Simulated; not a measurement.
**Molecular dynamics of WH2O2F4 (part 1 of 2)**

WH2O2F4, computed with RKS BLYP-d3bj/def2-SVP.

The geometry comes from this level: PBE0-D4/def2-TZVP. Figures and captions count atoms from 1; the log counts them from 0 in places.

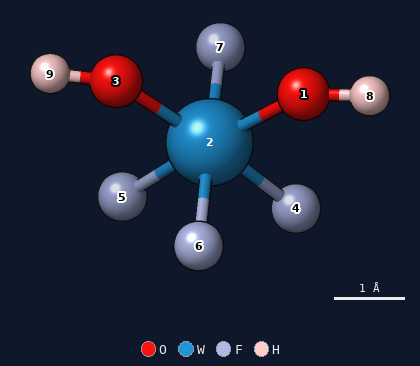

*The structure as given in the input (ball-and-stick view, seen at a tilt; atoms are numbered from 1 in the order of the input). Sticks mark near contacts.*

Bond lengths as drawn: F–W 1.86 Å, H–O 0.96 Å and O–W 1.84 Å.

## Input
```yaml
crystal:
  periodic: [false, false, false]
  atoms:
    - {symbol: O, position_ang: [-0.840661, -1.459543, 0.089669]}
    - {symbol: W, position_ang: [-0.039114, 0.179597, -0.157302]}
    - {symbol: O, position_ang: [1.167394, -0.029752, 1.217212]}
    - {symbol: F, position_ang: [-1.193469, 0.535029, -1.573404]}
    - {symbol: F, position_ang: [0.667007, 1.860877, -0.529891]}
    - {symbol: F, position_ang: [-1.263501, 1.022187, 0.955627]}
    - {symbol: F, position_ang: [1.153167, -0.514671, -1.399941]}
    - {symbol: H, position_ang: [-1.537458, -2.013474, -0.264442]}
    - {symbol: H, position_ang: [1.886644, 0.419760, 1.662482]}
basis:
  gaussian: {orbitals: def2-SVP}
hamiltonian: {xc: {name: BLYP}, dispersion: d3bj}
md: {timestep: 0.5 fs, n_steps: 30, ensemble: nvt_langevin, temperature: 300, initial_velocities: maxwell_boltzmann, friction: 0.01, seed: 220}
```

Run as:
```bash
dft run in.yaml --threads 4 --pin off --events-out ev --progress --plain --max-ram 11315MiB
```

## Output
```
Functional definition: BLYP
  name "BLYP"
  cite "Becke, Phys. Rev. A 38, 3098 (1988) doi:10.1103/PhysRevA.38.3098"
  cite "Lee, Yang & Parr, Phys. Rev. B 37, 785 (1988) doi:10.1103/PhysRevB.37.785"
  parameter beta = 0.0042
  parameter a = 0.04918
  parameter b = 0.132
  parameter c = 0.2533
  parameter d = 0.349
  exchange = b88_x(beta = beta)
  correlation = lyp_c(a = a, b = b, c = c, d = d)
1301 factors; their error is unknown
mean field evaluation 1: about -16792.6118 eV, gradient 1.1e2 eV
mean field evaluation 2: about -16535.9821 eV, gradient 3.3e2 eV
mean field evaluation 4: about -16811.4828 eV, gradient 4.0e1 eV
mean field evaluation 8: about -16814.1873 eV, gradient 4.5e-1 eV
mean field evaluation 16: about -16814.1183 eV, gradient 3.6e-3 eV
mean field -16814.11834388 eV, -617.9074521190 hartree, gradient 3.3e-5 eV, S^2 0.000000; 0 other end points of the search recorded, 0 dependent functions left out
the calculation of the forces begins
reference -16814.11876589 eV, -617.9074676273 hartree; 34, 34 occupied and 92, 92 virtual orbitals, 1301 factors
md step     0: t =     0.00 fs  T =   266.7 K  F+E_penalty+E_count = -16814.52558389 eV  E_kin = 0.310224 eV  (31 SCF iters)
these checks for a lower state are left out or cut short: starts, cluster_reference, orbital_swaps, neighbouring_geometries, increment
1301 factors; their error is unknown
mean field -16814.12374493 eV, -617.9076506037 hartree, gradient 1.3e-5 eV, S^2 0.000000; 0 other end points of the search recorded, 0 dependent functions left out
the calculation of the forces begins
reference -16814.12416688 eV, -617.9076661101 hartree; 34, 34 occupied and 92, 92 virtual orbitals, 1301 factors
md step     1: t =     0.50 fs  T =   258.8 K  F+E_penalty+E_count = -16814.53083125 eV  E_kin = 0.301122 eV  (31 SCF iters, 7 dispersion substeps)
[... from here on the SCF iterations and repeated set-up lines of each step are left out, up to the last step ...]
md step     2: t =     1.00 fs  T =   271.4 K  F+E_penalty+E_count = -16814.53316087 eV  E_kin = 0.315754 eV  (31 SCF iters, 7 dispersion substeps)
md step     3: t =     1.50 fs  T =   262.4 K  F+E_penalty+E_count = -16814.52935449 eV  E_kin = 0.305306 eV  (32 SCF iters, 7 dispersion substeps)
md step     4: t =     2.00 fs  T =   259.4 K  F+E_penalty+E_count = -16814.52084361 eV  E_kin = 0.301731 eV  (31 SCF iters, 7 dispersion substeps)
md step     5: t =     2.50 fs  T =   250.5 K  F+E_penalty+E_count = -16814.51022195 eV  E_kin = 0.291385 eV  (31 SCF iters, 7 dispersion substeps)
md step     6: t =     3.00 fs  T =   255.9 K  F+E_penalty+E_count = -16814.49888470 eV  E_kin = 0.297744 eV  (31 SCF iters, 7 dispersion substeps)
md step     7: t =     3.50 fs  T =   248.6 K  F+E_penalty+E_count = -16814.49043951 eV  E_kin = 0.289172 eV  (31 SCF iters, 7 dispersion substeps)
md step     8: t =     4.00 fs  T =   246.9 K  F+E_penalty+E_count = -16814.49034963 eV  E_kin = 0.287204 eV  (32 SCF iters, 7 dispersion substeps)
md step     9: t =     4.50 fs  T =   280.0 K  F+E_penalty+E_count = -16814.49685058 eV  E_kin = 0.325700 eV  (31 SCF iters, 7 dispersion substeps)
md step    10: t =     5.00 fs  T =   288.4 K  F+E_penalty+E_count = -16814.50584186 eV  E_kin = 0.335464 eV  (31 SCF iters, 7 dispersion substeps)
md step    11: t =     5.50 fs  T =   306.1 K  F+E_penalty+E_count = -16814.51492317 eV  E_kin = 0.356043 eV  (31 SCF iters, 7 dispersion substeps)
md step    12: t =     6.00 fs  T =   323.6 K  F+E_penalty+E_count = -16814.52076271 eV  E_kin = 0.376512 eV  (31 SCF iters, 7 dispersion substeps)
md step    13: t =     6.50 fs  T =   333.7 K  F+E_penalty+E_count = -16814.51993519 eV  E_kin = 0.388204 eV  (31 SCF iters, 7 dispersion substeps)
md step    14: t =     7.00 fs  T =   340.1 K  F+E_penalty+E_count = -16814.51375993 eV  E_kin = 0.395671 eV  (31 SCF iters, 7 dispersion substeps)
md step    15: t =     7.50 fs  T =   325.0 K  F+E_penalty+E_count = -16814.50643407 eV  E_kin = 0.378096 eV  (31 SCF iters, 7 dispersion substeps)
md step    16: t =     8.00 fs  T =   331.8 K  F+E_penalty+E_count = -16814.50123491 eV  E_kin = 0.385995 eV  (31 SCF iters, 7 dispersion substeps)
md step    17: t =     8.50 fs  T =   332.8 K  F+E_penalty+E_count = -16814.49899750 eV  E_kin = 0.387110 eV  (32 SCF iters, 7 dispersion substeps)
md step    18: t =     9.00 fs  T =   317.7 K  F+E_penalty+E_count = -16814.50315147 eV  E_kin = 0.369538 eV  (32 SCF iters, 7 dispersion substeps)
md step    19: t =     9.50 fs  T =   303.0 K  F+E_penalty+E_count = -16814.51125440 eV  E_kin = 0.352519 eV  (33 SCF iters, 7 dispersion substeps)
md step    20: t =    10.00 fs  T =   318.8 K  F+E_penalty+E_count = -16814.51638292 eV  E_kin = 0.370873 eV  (30 SCF iters, 7 dispersion substeps)
md step    21: t =    10.50 fs  T =   306.7 K  F+E_penalty+E_count = -16814.51543762 eV  E_kin = 0.356766 eV  (30 SCF iters, 7 dispersion substeps)
md step    22: t =    11.00 fs  T =   294.7 K  F+E_penalty+E_count = -16814.50834678 eV  E_kin = 0.342878 eV  (31 SCF iters, 7 dispersion substeps)
md step    23: t =    11.50 fs  T =   257.7 K  F+E_penalty+E_count = -16814.49814152 eV  E_kin = 0.299787 eV  (32 SCF iters, 7 dispersion substeps)
md step    24: t =    12.00 fs  T =   238.5 K  F+E_penalty+E_count = -16814.48955615 eV  E_kin = 0.277438 eV  (33 SCF iters, 7 dispersion substeps)
md step    25: t =    12.50 fs  T =   244.9 K  F+E_penalty+E_count = -16814.48465136 eV  E_kin = 0.284878 eV  (32 SCF iters, 7 dispersion substeps)
md step    26: t =    13.00 fs  T =   233.3 K  F+E_penalty+E_count = -16814.48257540 eV  E_kin = 0.271399 eV  (32 SCF iters, 7 dispersion substeps)
md step    27: t =    13.50 fs  T =   234.0 K  F+E_penalty+E_count = -16814.48307976 eV  E_kin = 0.272253 eV  (32 SCF iters, 7 dispersion substeps)
md step    28: t =    14.00 fs  T =   249.5 K  F+E_penalty+E_count = -16814.48584543 eV  E_kin = 0.290251 eV  (33 SCF iters, 7 dispersion substeps)
md step    29: t =    14.50 fs  T =   241.9 K  F+E_penalty+E_count = -16814.48656179 eV  E_kin = 0.281360 eV  (33 SCF iters, 7 dispersion substeps)
these checks for a lower state are left out or cut short: starts, cluster_reference, orbital_swaps, neighbouring_geometries, increment
1301 factors; their error is unknown
mean field -16814.08109982 eV, -617.9060834247 hartree, gradient 1.6e-5 eV, S^2 0.000000; 0 other end points of the search recorded, 0 dependent functions left out
the calculation of the forces begins
reference -16814.08152693 eV, -617.9060991208 hartree; 34, 34 occupied and 92, 92 virtual orbitals, 1301 factors
1301 factors; their error is unknown
mean field evaluation 256: about -16814.0811 eV, gradient 1.6e-5 eV
mean field -16814.08109982 eV, -617.9060834247 hartree, gradient 1.6e-5 eV, S^2 0.000000; 1 other end points of the search recorded, 0 dependent functions left out
the calculation of the forces begins
reference -16814.08152693 eV, -617.9060991208 hartree; 34, 34 occupied and 92, 92 virtual orbitals, 1301 factors
md step    30: t =    15.00 fs  T =   237.3 K  F+E_penalty+E_count = -16814.48281346 eV  E_kin = 0.276082 eV  (35 SCF iters, 7 dispersion substeps)
```

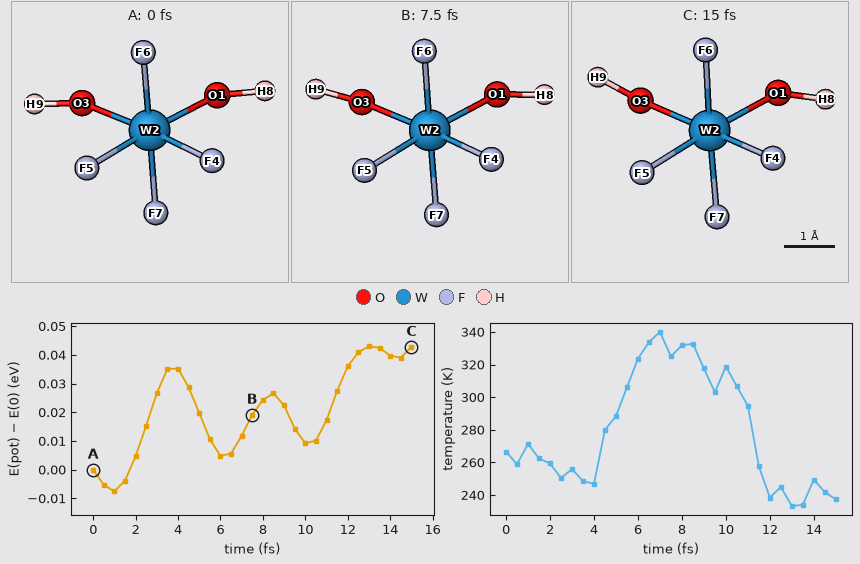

*Frames of the molecular dynamics (ball-and-stick, seen at a tilt) above the curves, on which the letters mark them.*

The trajectory kept here has 31 frames over 15 fs. The temperature starts at 267 K, ranges from 233 to 340 K and averages 279 K over the second half. The potential energy ends 0.043 eV above its first value. After an unweighted best fit of the last frame on the first, the root-mean-square displacement is 0.17 Å, and H9 has moved furthest (0.36 Å).

```
Total energy: -16814.48324057 eV, -617.9208618248 hartree
Atom 0 at    -0.864837    -1.481241     0.124281 Å, force     0.654325     0.229687     0.078857 eV/Å
Atom 1 at    -0.035873     0.184362    -0.165866 Å, force     2.213465     0.270688     0.432465 eV/Å
Atom 2 at     1.182267    -0.030956     1.276000 Å, force    -0.309900     0.598941     0.255854 eV/Å
Atom 3 at    -1.222423     0.509600    -1.534554 Å, force    -1.019258     0.532664    -1.188066 eV/Å
Atom 4 at     0.781008     1.920665    -0.569172 Å, force    -0.854899    -1.242318     0.340701 eV/Å
Atom 5 at    -1.317471     0.995637     0.975902 Å, force     0.383730     0.202396    -0.083988 eV/Å
Atom 6 at     1.182406    -0.525062    -1.483190 Å, force    -0.706165     0.190131     0.855035 eV/Å
Atom 7 at    -1.397565    -2.104522    -0.382185 Å, force    -0.368779    -0.392615    -0.312679 eV/Å
Atom 8 at     1.450313     0.562725     2.019022 Å, force     0.007481    -0.389573    -0.378178 eV/Å
Dipole moment:    -0.092815    -0.459194     0.428663 e Å
```

## Trajectory as extended XYZ (Å, eV, eV/Å), 31 frames, from step=0 to step=30
```
9
Properties=species:S:1:pos:R:3:forces:R:3 step=0 time_fs=0.0 energy=-16814.52558 temperature=266.7
O    -0.8407   -1.4595    0.0897   -0.1450  -0.7908   0.3675
W    -0.0391    0.1796   -0.1573    0.0123  -0.0560   0.0491
O     1.1674   -0.0298    1.2172    0.4071  -0.3956   0.6755
F    -1.1935    0.5350   -1.5734   -0.7911   0.2307  -0.9621
F     0.6670    1.8609   -0.5299    0.4889   1.1432  -0.2443
F    -1.2635    1.0222    0.9556   -0.8486   0.5838   0.7710
F     1.1532   -0.5147   -1.3999    0.8260  -0.4811  -0.8612
H    -1.5375   -2.0135   -0.2644   -0.6021  -0.5619  -0.2517
H     1.8866    0.4198    1.6625    0.6526   0.3278   0.4561
9
Properties=species:S:1:pos:R:3:forces:R:3 step=1 time_fs=0.5 energy=-16814.53083 temperature=258.8
O    -0.8401   -1.4588    0.0903   -0.4402  -1.0548   0.2244
W    -0.0395    0.1798   -0.1577    0.1980  -0.0486   0.0777
O     1.1662   -0.0299    1.2173    0.5322  -0.3211   0.7529
F    -1.1917    0.5341   -1.5697   -0.8856   0.2713  -1.0705
F     0.6706    1.8621   -0.5307    0.4503   1.0787  -0.2261
F    -1.2637    1.0199    0.9566   -0.8571   0.6056   0.7776
F     1.1536   -0.5153   -1.4023    0.7826  -0.4615  -0.8144
H    -1.5396   -2.0201   -0.2672   -0.3070  -0.3243  -0.1074
H     1.8760    0.4229    1.6802    0.5267   0.2546   0.3858
9
Properties=species:S:1:pos:R:3:forces:R:3 step=2 time_fs=1.0 energy=-16814.53316 temperature=271.4
O    -0.8394   -1.4579    0.0911   -0.7772  -1.3612   0.0590
W    -0.0398    0.1799   -0.1581    0.3785  -0.0257   0.1080
O     1.1651   -0.0303    1.2174    0.7514  -0.1819   0.9048
F    -1.1899    0.5332   -1.5663   -0.9761   0.3098  -1.1733
F     0.6744    1.8635   -0.5319    0.4094   1.0090  -0.2063
F    -1.2638    1.0178    0.9576   -0.8630   0.6263   0.7824
F     1.1541   -0.5158   -1.4044    0.7442  -0.4457  -0.7739
H    -1.5421   -2.0283   -0.2710    0.0289  -0.0478   0.0591
H     1.8667    0.4272    1.6994    0.3040   0.1171   0.2401
9
Properties=species:S:1:pos:R:3:forces:R:3 step=3 time_fs=1.5 energy=-16814.52935 temperature=262.4
O    -0.8386   -1.4572    0.0918   -1.0874  -1.6516  -0.0953
W    -0.0400    0.1800   -0.1585    0.5557   0.0038   0.1402
O     1.1642   -0.0308    1.2173    1.0062  -0.0119   1.0993
F    -1.1883    0.5323   -1.5630   -1.0655   0.3474  -1.2747
F     0.6782    1.8648   -0.5332    0.3679   0.9379  -0.1862
F    -1.2641    1.0157    0.9586   -0.8616   0.6418   0.7817
F     1.1548   -0.5165   -1.4065    0.7032  -0.4281  -0.7317
H    -1.5441   -2.0363   -0.2753    0.3367   0.2114   0.2145
H     1.8579    0.4325    1.7192    0.0447  -0.0506   0.0522
9
Properties=species:S:1:pos:R:3:forces:R:3 step=4 time_fs=2.0 energy=-16814.52084 temperature=259.4
O    -0.8378   -1.4566    0.0926   -1.3008  -1.8622  -0.2073
W    -0.0402    0.1800   -0.1590    0.7315   0.0302   0.1712
O     1.1634   -0.0312    1.2173    1.2665   0.1738   1.3165
F    -1.1866    0.5313   -1.5599   -1.1530   0.3837  -1.3738
F     0.6820    1.8662   -0.5346    0.3269   0.8663  -0.1663
F    -1.2648    1.0138    0.9594   -0.8538   0.6524   0.7762
F     1.1557   -0.5173   -1.4088    0.6552  -0.4067  -0.6819
H    -1.5443   -2.0427   -0.2799    0.5498   0.3958   0.3257
H     1.8490    0.4395    1.7386   -0.2224  -0.2332  -0.1603
9
Properties=species:S:1:pos:R:3:forces:R:3 step=5 time_fs=2.5 energy=-16814.51022 temperature=250.5
O    -0.8372   -1.4563    0.0932   -1.4102  -1.9823  -0.2728
W    -0.0403    0.1800   -0.1595    0.9048   0.0502   0.1972
O     1.1629   -0.0316    1.2173    1.5054   0.3598   1.5361
F    -1.1850    0.5305   -1.5571   -1.2360   0.4180  -1.4674
F     0.6857    1.8676   -0.5361    0.2856   0.7923  -0.1458
F    -1.2654    1.0121    0.9600   -0.8441   0.6607   0.7701
F     1.1569   -0.5182   -1.4114    0.6025  -0.3831  -0.6270
H    -1.5422   -2.0477   -0.2841    0.6637   0.4997   0.3885
H     1.8397    0.4477    1.7578   -0.4718  -0.4153  -0.3789
9
Properties=species:S:1:pos:R:3:forces:R:3 step=6 time_fs=3.0 energy=-16814.49889 temperature=255.9
O    -0.8368   -1.4562    0.0938   -1.4457  -2.0335  -0.3052
W    -0.0404    0.1800   -0.1599    1.0685   0.0720   0.2171
O     1.1626   -0.0321    1.2175    1.7192   0.5439   1.7545
F    -1.1835    0.5299   -1.5545   -1.3102   0.4488  -1.5492
F     0.6895    1.8693   -0.5375    0.2424   0.7122  -0.1241
F    -1.2660    1.0107    0.9607   -0.8287   0.6642   0.7592
F     1.1580   -0.5192   -1.4141    0.5470  -0.3576  -0.5685
H    -1.5387   -2.0512   -0.2878    0.7072   0.5448   0.4162
H     1.8296    0.4565    1.7771   -0.6997  -0.5947  -0.6001
9
Properties=species:S:1:pos:R:3:forces:R:3 step=7 time_fs=3.5 energy=-16814.49044 temperature=248.6
O    -0.8367   -1.4562    0.0947   -1.4029  -2.0120  -0.3024
W    -0.0404    0.1801   -0.1603    1.2183   0.0991   0.2469
O     1.1623   -0.0327    1.2180    1.8567   0.6904   1.9197
F    -1.1823    0.5295   -1.5521   -1.3774   0.4775  -1.6230
F     0.6936    1.8712   -0.5391    0.1957   0.6226  -0.1003
F    -1.2669    1.0096    0.9616   -0.8024   0.6604   0.7391
F     1.1589   -0.5203   -1.4167    0.4918  -0.3319  -0.5098
H    -1.5331   -2.0537   -0.2908    0.6774   0.5280   0.4061
H     1.8185    0.4646    1.7947   -0.8572  -0.7340  -0.7763
9
Properties=species:S:1:pos:R:3:forces:R:3 step=8 time_fs=4.0 energy=-16814.49035 temperature=246.9
O    -0.8368   -1.4564    0.0956   -1.2663  -1.9014  -0.2532
W    -0.0403    0.1803   -0.1608    1.3612   0.1236   0.2917
O     1.1624   -0.0332    1.2188    1.8646   0.7571   1.9738
F    -1.1814    0.5290   -1.5496   -1.4385   0.5046  -1.6915
F     0.6978    1.8733   -0.5406    0.1471   0.5285  -0.0762
F    -1.2681    1.0087    0.9626   -0.7655   0.6496   0.7114
F     1.1600   -0.5215   -1.4192    0.4341  -0.3049  -0.4488
H    -1.5255   -2.0547   -0.2928    0.5595   0.4336   0.3475
H     1.8055    0.4703    1.8094   -0.8962  -0.7906  -0.8546
9
Properties=species:S:1:pos:R:3:forces:R:3 step=9 time_fs=4.5 energy=-16814.49685 temperature=280.0
O    -0.8372   -1.4566    0.0965   -1.0481  -1.7109  -0.1613
W    -0.0402    0.1805   -0.1611    1.4991   0.1466   0.3357
O     1.1628   -0.0335    1.2201    1.7742   0.7591   1.9376
F    -1.1808    0.5285   -1.5473   -1.4909   0.5292  -1.7486
F     0.7022    1.8755   -0.5421    0.0954   0.4297  -0.0509
F    -1.2693    1.0079    0.9637   -0.7242   0.6361   0.6799
F     1.1610   -0.5225   -1.4220    0.3744  -0.2775  -0.3840
H    -1.5162   -2.0543   -0.2941    0.3652   0.2684   0.2439
H     1.7898    0.4745    1.8223   -0.8450  -0.7808  -0.8522
```

Cost: the run behind this (9 atoms in its input) took 44 s of wall time on 4 threads of Arm Neoverse V2. The host was shared, and the program was a development build.
